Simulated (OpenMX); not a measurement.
The calculation's input:

```
System.CurrrentDirectory             ./
System.Name                          TiCl2
DATA.PATH                            ./DFT_DATA13
level.of.stdout                      1
level.of.fileout                     1
Species.Number                       3
<Definition.of.Atomic.Species
  Cl  Cl7.0-s2p2d1f1         Cl_PBE13
  Ti  Ti7.0-s3p2d2           Ti_PBE13
  E   H7.0-s2p1              E
Definition.of.Atomic.Species>

Atoms.Number                         8
Atoms.SpeciesAndCoordinates.Unit     FRAC
<Atoms.SpeciesAndCoordinates
    1  Cl    0.6666666667    0.3333333334    0.3149606299   3.500  3.500
    2  Ti    0.0000000000    0.0000000000    0.3766404199   6.000  6.000
    3  Cl    0.3333333333    0.6666666666    0.4383202100   3.500  3.500
    4  Cl    0.6666666667    0.3333333334    0.5616797900   3.500  3.500
    5  Ti    0.0000000000    0.0000000000    0.6233595801   6.000  6.000
    6  Cl    0.3333333333    0.6666666666    0.6850393701   3.500  3.500
    7  E     0.3333333333    0.6666666666    0.7774278215   0.000  0.000
    8  E     0.6666666667    0.3333333334    0.2225721785   0.000  0.000
Atoms.SpeciesAndCoordinates>

Atoms.UnitVectors.Unit               Ang
<Atoms.UnitVectors
     3.5610015316   -0.0000000000    0.0000000000
    -1.7805007658    3.0839177893    0.0000000000
     0.0000000000    0.0000000000   23.8125000000
Atoms.UnitVectors>

scf.XcType                           GGA-PBE
scf.SpinPolarization                 off
scf.ElectronicTemperature            580.226
scf.energycutoff                     400.0
scf.maxIter                          100
scf.EigenvalueSolver                 band
scf.Kgrid                            9 9 1
scf.Mixing.Type                      rmm-diisk
scf.Init.Mixing.Weight               0.05
scf.Min.Mixing.Weight                0.001
scf.Max.Mixing.Weight                0.3
scf.Mixing.History                   25
scf.Mixing.StartPulay                8
scf.criterion                        1.0e-8
MD.Type                              nomd
```

Launched as:

```sh
openmx TiCl2.dat -nt 1 > TiCl2.std
```

All numbers below come from Kohn-Sham DFT of a periodic cell, PBE, OpenMX 2013 PBE set (OpenMX 3.8.5).

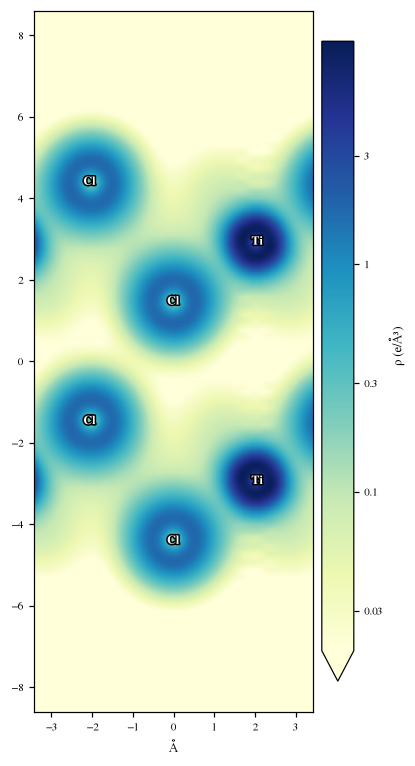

TiCl₂ (slab). Valence pseudo-density on the (110) plane of the calculation cell, a cut from vacuum to vacuum.

In a pseudopotential calculation such maps are meaningful between the atoms, not at the nuclei.

**What do the fields say about this system?**

The section cuts through Cl and Ti sites. Ti–Cl (2.53 Å): ρ at the midpoint is about 0.31 e/Å³, with its minimum of 0.27 e/Å³ about 1.1 Å from Ti. The density dies away to nearly zero in the vacuum.

Timing: the PBE single point behind this (6 atoms in its input) took 3.4 min of wall time on one thread of Arm Neoverse V1. The host was shared with other jobs, which can slow a run.
